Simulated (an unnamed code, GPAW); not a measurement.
# Polarisability and absorbance of two-dimensional IrSI (model structure), part 2 of 2

Wanted: the polarisability per area and the absorbance of a IrSI (model structure) sheet. The structure is a model built here, which may or may not match a known phase. The cell is first relaxed with the unnamed code.

GPAW 26.7.0; DFT, RPBE, plane-wave PAW (GPAW data sets), scalar-relativistic, RPA, optical limit.

So far: The starting structure; Relaxation.

**3. Ground state**

The self-consistent density comes first; it also tells whether there is a gap, which decides the occupations and the need for a Drude term.

This step: DFT, RPBE, plane-wave PAW (GPAW data sets), scalar-relativistic, ground state (GPAW 26.7.0).

The cell differs from the one that the last finished run ended in (c 29.319 → 18.662 Å).

Input file gs.py:

```python
from ase import Atoms
from ase.dft.bandgap import bandgap
from gpaw import GPAW, PW, FermiDirac

atoms = Atoms(['Ir', 'I', 'S'],
              cell=[[3.67694714, 0.00105400, 0.00000000],
                    [-1.83943525, 3.18377438, 0.00000000],
                    [0.00000000, 0.00000000, 18.66226539]],
              scaled_positions=[[0.00082451, 0.99917549, 0.51755302],
                                [0.33414068, 0.66585932, 0.42188470],
                                [0.66749878, 0.33250122, 0.57811530]],
              pbc=[True, True, False])
atoms.calc = GPAW(mode=PW(500), xc='RPBE', kpts={'size': (7, 7, 1), 'gamma': True},
                  occupations=FermiDirac(0.05), maxiter=150, txt='gs.txt')
print('energy (eV)', atoms.get_potential_energy())
print('Fermi level (eV)', atoms.calc.get_fermi_level())
print('valence electrons', atoms.calc.get_number_of_electrons())
print('gap (eV)', bandgap(atoms.calc, output=None)[0])
print('direct gap (eV)', bandgap(atoms.calc, direct=True, output=None)[0])
atoms.calc.write('gs.gpw')
```

Launch:

```
$ OMP_NUM_THREADS=1 python gs.py
```

Numbers of over 12 decimals in the logs are rounded to 6 here.

The log of the run:

```text
__  _  _
 | _ |_)|_||  |
 |__||  | ||/\| - 26.7.0

Versions:
  Python: 3.12.14
  ASE:    3.29.0
  Numpy:  2.5.5
  Scipy:  1.18.1
  Libxc:  7.0.0

Input parameters:
  mode=PW(ecut=500.0),
  kpts=MonkhorstPack(size=(7, 7, 1), gamma=True),
  maxiter=150,
  occupations=Occupations(name='fermi-dirac', width=0.05, fixmagmom=False),
  xc=XC(name='RPBE')

Diagonalizing LCAO Hamiltonian
Converting LCAO to pw mode

         Ir     S

            I

Atoms  # Å, Bohr magnetons
|   | symbol |         x |        y |         z |    initial magnetic moments |
| 0 |     Ir | -1.834887 | 3.181150 |  9.658712 | ( 0.0000,  0.0000,  0.0000) |
| 1 |      I |  0.003813 | 2.120298 |  7.873324 | ( 0.0000,  0.0000,  0.0000) |
| 2 |      S |  1.842743 | 1.059312 | 10.788941 | ( 0.0000,  0.0000,  0.0000) |

Unit cell  # Å
| periodic |         x |        y |         z |   lengths |     angles |
|      yes |  3.676947 | 0.001054 |  0.000000 |  3.676947 |  90.000000 |
|      yes | -1.839435 | 3.183774 |  0.000000 |  3.676947 |  90.000000 |
|       no |  0.000000 | 0.000000 | 18.662265 | 18.662265 | 120.000880 |

Number of symmetries: 1
Symmetry operations  # r_c * U_cc + t_c -> r_c
|   | kind |            matrix            |
| 0 |  E   |  1, 0, 0,  0, 1, 0,  0, 0, 1 |

BZ-sampling:
  Number of BZ points: 49
  Number of IBZ points: 25

  Monkhorst-Pack size: [7, 7, 1]
  Monkhorst-Pack shift: [0, 0, 0]

K-points  # in reciprocal-cell coordinates
|     |                                coordinates |     weight |
|   0 | (  0.00000000,   0.00000000,   0.00000000) | 0.02040816 |
|   1 | (  0.00000000,   0.14285714,   0.00000000) | 0.04081633 |
|   2 | (  0.00000000,   0.28571429,   0.00000000) | 0.04081633 |
|   3 | (  0.00000000,   0.42857143,   0.00000000) | 0.04081633 |
|   4 | (  0.14285714,  -0.42857143,   0.00000000) | 0.04081633 |
|   5 | (  0.14285714,  -0.28571429,   0.00000000) | 0.04081633 |
|   6 | (  0.14285714,  -0.14285714,   0.00000000) | 0.04081633 |
|   7 | (  0.14285714,   0.00000000,   0.00000000) | 0.04081633 |
|   8 | (  0.14285714,   0.14285714,   0.00000000) | 0.04081633 |
|   9 | (  0.14285714,   0.28571429,   0.00000000) | 0.04081633 |
| ... |                                            |            |
|  24 | (  0.42857143,   0.42857143,   0.00000000) | 0.04081633 |

Plane wave coefficients: 5589
Cutoff: 500.0 eV

Spin-components: 1 (collinear spins)
Bands:           20
Projectors:      16
Spin-degeneracy: 2
Datatype:        complex128

Parallelization:
  kpt:    1
  domain: 1
  band:   1

Density:
  Valence electrons: 28.0
  Components: 1
  Grid points: [20 20 98]
  Charge: 0.0  # |e|

Potential:
  Grid points: [20 20 98]

species:
  Ir:
    name:    Iridium
    id:
    Z:       77.0
    valence: 15
    core:    62
    charge:  0.0  # [|e|]
    compensation charges:
      type: gauss
      rc: 0.40  # [Å]
      lmax: 2
    cutoffs:
      filter: 2.40  # [Å]
      core: 2.36  # [Å]
    projectors
    | kind |    occ | energy [eV] | rcut [Å] |
    |   6s |  2.000 |      -6.219 |    1.296 |
    |   5p |  6.000 |     -54.684 |    1.328 |
    |   6p |  0.000 |      -1.215 |    1.328 |
    |   5d |  7.000 |      -7.118 |    1.286 |
    |    s |        |      20.992 |    1.296 |
    |    d |        |      20.093 |    1.286 |

    Using partial waves for Ir as LCAO basis

  I:
    name:    Iodine
    id:
    Z:       53.0
    valence: 7
    core:    46
    charge:  0.0  # [|e|]
    compensation charges:
      type: gauss
      rc: 0.37  # [Å]
      lmax: 2
    cutoffs:
      filter: 2.06  # [Å]
      core: 2.90  # [Å]
    projectors
    | kind |    occ | energy [eV] | rcut [Å] |
    |   5s |  2.000 |     -17.323 |    1.164 |
    |   5p |  5.000 |      -7.053 |    1.164 |
    |    s |        |       9.889 |    1.164 |
    |    p |        |      20.158 |    1.164 |
    |    d |        |       0.000 |    1.164 |

    Using partial waves for I as LCAO basis

  S:
    name:    Sulfur
    id:
    Z:       16.0
    valence: 6
    core:    10
    charge:  0.0  # [|e|]
    compensation charges:
      type: gauss
      rc: 0.24  # [Å]
      lmax: 2
    cutoffs:
      filter: 1.77  # [Å]
      core: 1.66  # [Å]
    projectors
    | kind |    occ | energy [eV] | rcut [Å] |
    |   3s |  2.000 |     -17.247 |    0.974 |
    |   3p |  4.000 |      -6.991 |    0.979 |
    |    s |        |       9.964 |    0.974 |
    |    p |        |      20.220 |    0.979 |
    |    d |        |       0.000 |    0.900 |

    Using partial waves for S as LCAO basis

Reference energy: -688910.446287  # eV

eigensolver:
  PPCG
  Converge bands: occupied
  niter=2

density mixing:
  MSR1-Mixer
  Pratt-step length: 0.05
  Maximum mixing coefficient: 0.75
  Old densities: 10
  SVD Regularization: 0.005
  Good broyden scale: 1.0
  Trust region scale: 1.0
  Backstep threshold: 4.0
  History deletion threshold: 6.0
  Fourier metric: weight=20.0, sigma=0.015

occupation numbers:
  Fermi-Dirac:
    width: 0.0500  # eV

poisson solver:
  ecut: 4000.0  # eV

xc functional:
  name: RPBE with 2 nearest neighbor stencil

convergence criteria:
- Maximum [total energy] change in last 3 cyles: 0.0005 eV / valence electron
- Maximum integral of absolute [dens]ity change: 0.0001 electrons / valence electron
- Maximum integral of absolute [eigenst]ate change: 4e-08 eV^2 / valence electron
maximum number of iterations: 150

SCF iterations
|iter     |      energy | eigst |  dens |
|iter:   1||  -14.366700 | +0.20 |       |
|iter:   2||  -14.091426 | -1.22 | -1.18 |
|iter:   3||  -13.946876 | -1.89 | -1.30 |
|iter:   4||  -13.930615 | -2.26 | -1.49 |
|iter:   5||  -13.925641 | -2.50 | -1.84 |
|iter:   6||  -13.925734c| -3.45 | -2.47 |
|iter:   7||  -13.926018c| -3.87 | -2.77 |
|iter:   8||  -13.926022c| -4.56 | -3.27 |
|iter:   9||  -13.926024c| -5.02 | -3.78 |
|iter:  10||  -13.926024c| -5.66 | -4.48c|
|iter:  11||  -13.926025c| -6.10 | -4.86c|
|iter:  12||  -13.926025c| -6.70 | -5.49c|
|iter:  13||  -13.926025c| -7.19 | -5.93c|
|iter:  14||  -13.926025c| -7.62c| -6.39c|

Converged in 14 steps
Energy contributions relative to reference atoms: (reference = -688910.446287)

Energy contributions:
  Kinetic:          11.982997
  Coulomb:         -10.701022
  Zero:             -0.185270
  External:          0.000000
  Xc:              -15.022675
  Entropy:          -0.000110
  Spinorbit:         0.000000
  ----------------------------
  Free energy:     -13.926080
  Extrapolated:    -13.926025

dipole moment: (-21.330917, 12.307037, -0.140569)  # |e|*Ang

Fermi level: -0.632
Eigenvalues  # (at kpt = [0.000, 0.000, 0.000])
| band index |      eig [eV] | occ [0-2] |
|          0 |       -49.904 |     2.000 |
|        ... |               |           |
|          6 |        -5.994 |     2.000 |
|          7 |        -5.994 |     2.000 |
|          8 |        -4.059 |     2.000 |
|          9 |        -3.202 |     2.000 |
|         10 |        -3.201 |     2.000 |
|         11 |        -1.979 |     2.000 |
|         12 |        -1.979 |     2.000 |
|         13 |        -1.322 |     2.000 |
|         14 |         1.351 |     0.000 |
|         15 |         1.351 |     0.000 |
|         16 |         2.352 |     0.000 |
|         17 |         3.545 |     0.000 |
|         18 |         3.763 |     0.000 |
|         19 |         4.180 |     0.000 |

Gap: 0.769 eV
Transition (v -> c):
  (s=0, k=6, n=13, [0.14, -0.14, 0.00]) -> (s=0, k=16, n=14, [0.29, 0.29, 0.00])
Direct/indirect transitions are different
Direct gap: 1.326 eV
Transition at: (s=0, k=16, n=13, [0.29, 0.29, 0.00])
vacuum-level: 3.842  # V

--- standard output ---
energy (eV) -13.926025
Fermi level (eV) -0.631763
valence electrons 28.0
gap (eV) 0.768638
direct gap (eV) 1.326005
```

Read-outs, printed or worked out from the files:

- energy: -13.93 eV
- Fermi energy: -0.6318 eV
- gap on the k-mesh: 0.7686 eV
- direct gap on the mesh: 1.326 eV
- electrons: 28

There is a gap, 0.77 eV on this mesh (points off the mesh can give less), so no carriers' term is needed.

**4. Bands for the response**

The response needs many more empty bands than the density does.

This step: DFT, RPBE, plane-wave PAW (GPAW data sets), scalar-relativistic, bands at fixed density (GPAW 26.7.0).

Input file nscf.py:

```python
from ase.dft.bandgap import bandgap
from gpaw import GPAW, FermiDirac

calc = GPAW('gs.gpw').fixed_density(kpts={'size': (18, 18, 1), 'gamma': True}, nbands=39, convergence={'bands': 33},
                                    occupations=FermiDirac(0.001), txt='nscf.txt')
print('gap (eV)', bandgap(calc, output=None)[0])
print('direct gap (eV)', bandgap(calc, direct=True, output=None)[0])
calc.write('full.gpw', mode='all')
```

Launch:

```
$ OMP_NUM_THREADS=1 python nscf.py
```

The log of the run:

```text
Diagonalizing LCAO Hamiltonian
Converting LCAO to pw mode
convergence criteria:
- Maximum integral of absolute [eigenst]ate change: 4e-08 eV^2 / valence electron
maximum number of iterations: 150

SCF iterations
|iter     |      energy | eigst |  dens |
|iter:   1||             | +2.92 |       |
|iter:   2||             | +1.55 |       |
|iter:   3||             | +0.52 |       |
|iter:   4||             | -0.43 |       |
|iter:   5||             | -1.23 |       |
|iter:   6||             | -1.86 |       |
|iter:   7||             | -2.52 |       |
|iter:   8||             | -3.08 |       |
|iter:   9||             | -3.68 |       |
|iter:  10||             | -4.23 |       |
|iter:  11||             | -4.84 |       |
|iter:  12||             | -5.41 |       |
|iter:  13||             | -6.02 |       |
|iter:  14||             | -6.55 |       |
|iter:  15||             | -7.06 |       |
|iter:  16||             | -7.46c|       |
SCF steps: 16
  __  _  _
 | _ |_)|_||  |
 |__||  | ||/\| - 26.7.0

Versions:
  Python: 3.12.14
  ASE:    3.29.0
  Numpy:  2.5.5
  Scipy:  1.18.1
  Libxc:  7.0.0

Input parameters:
  mode=PW(ecut=500.0),
  convergence={'bands': 33},
  gpts=array([20, 20, 98]),
  kpts=MonkhorstPack(size=(18, 18, 1), gamma=True),
  maxiter=150,
  nbands=39,
  occupations=Occupations(name='fermi-dirac', width=0.001, fixmagmom=False),
  parallel={},
  xc=XC(name='RPBE')

--- standard output ---
gap (eV) 0.649091
direct gap (eV) 1.261008
```

Numbers from this step:

| Property | Result |
| --- | --- |
| gap on the k-mesh | 0.6491 eV |
| direct gap on the mesh | 1.261 eV |

**5. Dielectric function, RPA**

Local fields let the induced charge screen the field inside the cell, which as a rule lowers ε, most along directions where the density is uneven.

This step: DFT, RPBE, plane-wave PAW (GPAW data sets), scalar-relativistic, RPA, optical limit (GPAW 26.7.0).

Input file df.py:

```python
from gpaw.response.df import DielectricFunction

df = DielectricFunction('full.gpw', frequencies={'type': 'nonlinear', 'domega0': 0.03, 'omega2': 8},
                        ecut=50,
                        eta=0.1,
                        nbands=33,
                        truncation='2D',
                        txt='df.txt')
for direction in ['x', 'y', 'z']:
    df.get_polarizability(xc='RPA', direction=direction, filename=f'df_{direction}.csv')
```

Launch:

```
$ OMP_NUM_THREADS=1 python df.py
```

The log of the run:

```text
Using integrator: PointIntegrator
NonLinearFrequencyDescriptor(from 0.000 to 62.602 eV, 493 points)
Nonperiodic BCs:  [False False  True]
Using integrator: PointIntegrator
NonLinearFrequencyDescriptor(from 0.000 to 62.602 eV, 493 points)
Nonperiodic BCs:  [False False  True]

Calculating chi0 body with:
    Ground state adapter containing:
    Number of spins: 1
    Number of kpoints: 324
    Number of irreducible kpoints: 164
    Number of completely occupied states: 14
    Number of partially occupied states: 14

    Linear response parametrization:
    q_c: [0.0, 0.0, 0.0]
    Number of frequency points: 493
    Planewave cutoff: 50.0
    Number of bands: 33
    Number of planewaves: 177
    Broadening (eta): 0.1

Integrating chi0 body.

Symmetries of q_c:
    Direct symmetries (Uq -> q): 1
    Indirect symmetries (TUq -> q): 1
In total 2 allowed symmetries.

164 groups of equivalent kpoints. 49.382716% reduction.

Integral kind: spectral function

Calculating chi0 optical extensions with:
    Ground state adapter containing:
    Number of spins: 1
    Number of kpoints: 324
    Number of irreducible kpoints: 164
    Number of completely occupied states: 14
    Number of partially occupied states: 14

    Linear response parametrization:
    Number of frequency points: 493
    Planewave cutoff: 50.0
    Number of bands: 33
    Number of planewaves: 177
    Broadening (eta): 0.1
Integrating chi0 head and wings.

Symmetries of q_c:
    Direct symmetries (Uq -> q): 1
    Indirect symmetries (TUq -> q): 1
In total 2 allowed symmetries.

164 groups of equivalent kpoints. 49.382716% reduction.

Integral kind: spectral function wings
```

Read-outs, printed or worked out from the files:

* static polarisability along x: 6.843 Å

The absorbance of the free sheet, E ∥ x or y has structure finer than the step of the table below, so its rows give means over 0.5 eV, whole bins alone (the curve runs from 0 to 9.82 eV). Peaks (eV: height): 1.56: 9.30, 2.28: 10.5, 2.78: 11.3, 4.56: 11.8, 5.42: 11.0, 6.44: 12.4, 7.21: 11.6.

Sum at mesh points, not converged in k; values under the direct gap are tails of Lorentzian lines. Table of absorbance of the free sheet, E ∥ x or y by photon energy; means over each step:

```csv
photon energy (eV),"absorbance of the free sheet, E ∥ x or y (%)"
0.5,0.0627
1.0,0.617
1.5,6.50
2.0,9.11
2.5,9.41
3.0,8.21
3.5,4.57
4.0,7.41
4.5,10.8
5.0,9.15
5.5,10.4
6.0,9.14
6.5,11.6
7.0,10.0
7.5,8.81
8.0,7.84
8.5,8.28
9.0,8.88
9.5,9.28
```

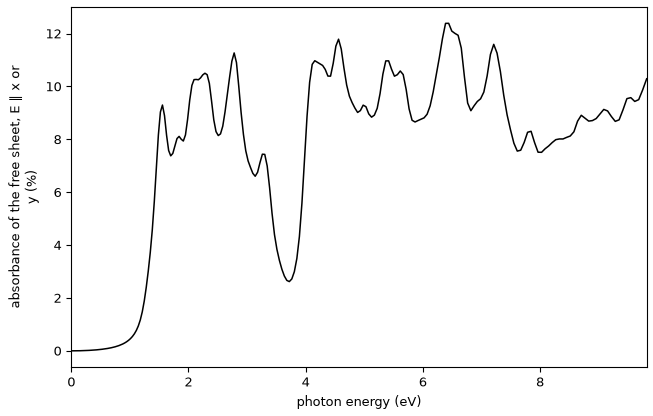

Absorbance of the free sheet, E ∥ x or y against photon energy.

The Im polarisability per area has structure finer than the step of the table below, so its rows give means over 0.5 eV, whole bins alone (the curve runs from 0 to 9.82 eV). Peaks (eV: height): E ∥ x or y 1.56: 10.4, 2.10: 8.60, 2.78: 7.20, 4.16: 4.68; E ∥ z 1.88: 0.0885, 7.27: 0.105, 8.58: 0.117, 9.22: 0.121.

Sum at mesh points, not converged in k; values under the direct gap are tails of Lorentzian lines. Table of Im polarisability per area by photon energy; means over each step:

```
photon energy (eV)  E ∥ x or y (Å)  E ∥ z (Å)
               0.5           0.177    0.00167
               1.0           0.903    0.00991
               1.5            7.21     0.0614
               2.0            7.88     0.0700
               2.5            6.58     0.0315
               3.0            4.77     0.0211
               3.5            2.21     0.0195
               4.0            3.16     0.0128
               4.5            4.24     0.0223
               5.0            3.17     0.0562
               5.5            3.33     0.0656
               6.0            2.64     0.0743
               6.5            3.20     0.0814
               7.0            2.51     0.0913
               7.5            2.04     0.0911
               8.0            1.67     0.0663
               8.5            1.67     0.0996
               9.0            1.70      0.110
               9.5            1.69      0.107
```

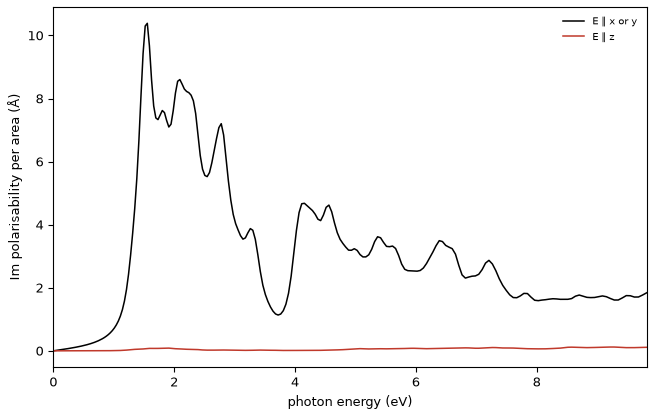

Im polarisability per area against photon energy.

**6. What came out**

* static polarisability along x: 6.84 Å

In words: At this level (RPBE, RPA) the IrSI sheet has a static in-plane polarisability of 6.84 Å and absorbs 10.4 % of green light at normal incidence. On the mesh the gap is 0.65 eV and the least direct gap 1.26 eV, so on this mesh the band edges lie at different points. Excitons and phonon-assisted transitions are missing; RPBE gaps are as a rule too small, which pulls the onset down and the polarisability up. Spin-orbit coupling is left out although heavy atoms are present. The curves end at 10 eV, about where the summed bands run out. GPAW gives the polarisability directly, with the Coulomb interaction cut off across the sheet. In this version of GPAW the matrix elements of the optical limit are incomplete, which can lower ε − 1 by up to a tenth where first-row anions or d states rule, and shift it by more in d metals. The sum runs over mesh points 0.11 Å⁻¹ apart with no interpolation, so peaks are partly noise of the mesh; over so small a direct gap single mesh points weigh heavily, so ε∞, n and their changes from run to run can be far off. Besides steps told in other documents, this task had 2 runs with a known fault of program or setting; those not told in a step above aren't shown.

[Machine, clock and banner lines and Python warnings are left out of the logs.]

[Logs are printed without paths, hosts, clocks, repeated set-up lines and the standing remarks that a program may print on its own settings, such as how far it seeks lower states.]

[Hosts, paths, dates, database ids (printed as entryN), source tags and the programs' standing remarks are cut or masked in the printed files.]
